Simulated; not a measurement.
# Ionisation of N: one atom, several choices of functional

Aim: the ionisation energy of N ([He] 2s2 2p3) to N⁺ ([He] 2s2 2p2) for each choice of functional, and which comes nearest the tabulated value.

Program: a radial shooting solver on a logarithmic mesh, Libxc functionals. Level of theory: Dirac Kohn-Sham, spin-unpolarised, spherical densities, point nucleus; open shells are shared between the two j in proportion to 2j + 1. These are calculated values, not measurements, unless marked.

### 1 What is computed

```
element       : nitrogen (Z = 7)
charge        : 0
electrons     : 7
configuration : [He] 2s2 2p3
ion           : N⁺, [He] 2s2 2p2
choices       : exchange-only LDA; HCTH/407; RPBE; BP86; AM05; exchange-only B88
```

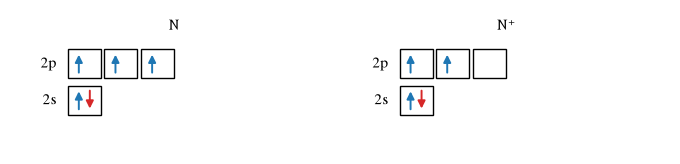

Outer shells as boxes.

### 2 exchange-only LDA: N

Input:

```text
Z 7
configuration [He] 2s2 2p3
relativity Dirac
functional lda,
spin unpolarised
j_filling average
nucleus point
c 137.035999084
```

### 3 exchange-only LDA: N⁺

Changes since step 2:

```diff
@@ -1,3 +1,3 @@
 Z 7
-configuration [He] 2s2 2p3
+configuration [He] 2s2 2p2
 relativity Dirac
```

### 4 HCTH/407: N

Input:

```text
Z 7
configuration [He] 2s2 2p3
relativity Dirac
functional hcth_407
spin unpolarised
j_filling average
nucleus point
c 137.035999084
```

### 5 HCTH/407: N⁺

Changes since step 4:

```diff
@@ -1,3 +1,3 @@
 Z 7
-configuration [He] 2s2 2p3
+configuration [He] 2s2 2p2
 relativity Dirac
```

### 6 RPBE: N

Input:

```text
Z 7
configuration [He] 2s2 2p3
relativity Dirac
functional rpbe,pbe
spin unpolarised
j_filling average
nucleus point
c 137.035999084
```

### 7 RPBE: N⁺

Changes since step 6:

```diff
@@ -1,3 +1,3 @@
 Z 7
-configuration [He] 2s2 2p3
+configuration [He] 2s2 2p2
 relativity Dirac
```

### 8 BP86: N

Input:

```text
Z 7
configuration [He] 2s2 2p3
relativity Dirac
functional b88,p86
spin unpolarised
j_filling average
nucleus point
c 137.035999084
```

### 9 BP86: N⁺

Changes since step 8:

```diff
@@ -1,3 +1,3 @@
 Z 7
-configuration [He] 2s2 2p3
+configuration [He] 2s2 2p2
 relativity Dirac
```

### 10 AM05: N

Input:

```text
Z 7
configuration [He] 2s2 2p3
relativity Dirac
functional am05,am05
spin unpolarised
j_filling average
nucleus point
c 137.035999084
```

### 11 AM05: N⁺

Changes since step 10:

```diff
@@ -1,3 +1,3 @@
 Z 7
-configuration [He] 2s2 2p3
+configuration [He] 2s2 2p2
 relativity Dirac
```

### 12 exchange-only B88: N

Input:

```text
Z 7
configuration [He] 2s2 2p3
relativity Dirac
functional b88,
spin unpolarised
j_filling average
nucleus point
c 137.035999084
```

### 13 exchange-only B88: N⁺

Changes since step 12:

```diff
@@ -1,3 +1,3 @@
 Z 7
-configuration [He] 2s2 2p3
+configuration [He] 2s2 2p2
 relativity Dirac
```

Q: Predict the outcome of this session. Wanted: for each run, functional; E(N); Δ-SCF; −ε(HOMO); <r> HOMO; error.

**Answer**, as computed:

| functional | E(N) (hartree) | Δ-SCF (eV) | −ε(HOMO) (eV) | <r> HOMO (bohr) | error (eV) |
| --- | --- | --- | --- | --- | --- |
| exchange-only LDA | -53.59923 | 12.383 | 6.003 | 1.509 | -2.15 |
| HCTH/407 | -54.49373 | 13.806 | 7.294 | 1.485 | -0.73 |
| RPBE | -54.52398 | 13.545 | 7.044 | 1.489 | -0.99 |
| BP86 | -54.51634 | 13.680 | 7.180 | 1.481 | -0.85 |
| AM05 | -54.12591 | 13.502 | 7.011 | 1.484 | -1.03 |
| exchange-only B88 | -54.29497 | 12.709 | 6.265 | 1.501 | -1.82 |

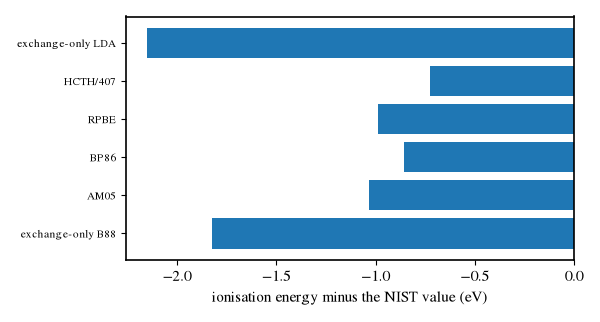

Each choice against the tabulated value.

In words: The NIST Atomic Spectra Database lists 14.534 eV (measured). Nearest is HCTH/407 (-0.73 eV off), farthest exchange-only LDA (-2.15 eV). The ionisation energies span 1.42 eV, the total energies of N 25.2 eV: most of the change in the total cancels in the difference. Spin polarisation and multiplet splitting are left out, so open shells lie too high by an amount that depends on their filling.

**Sources of the measured values.**

NIST Atomic Spectra Database reports: ionisation energy of N 14.5341 eV.

Cost: 12 timed runs behind this took 0.04 to 0.05 s of wall time each (median 0.05 s), on one thread (processor not recorded).
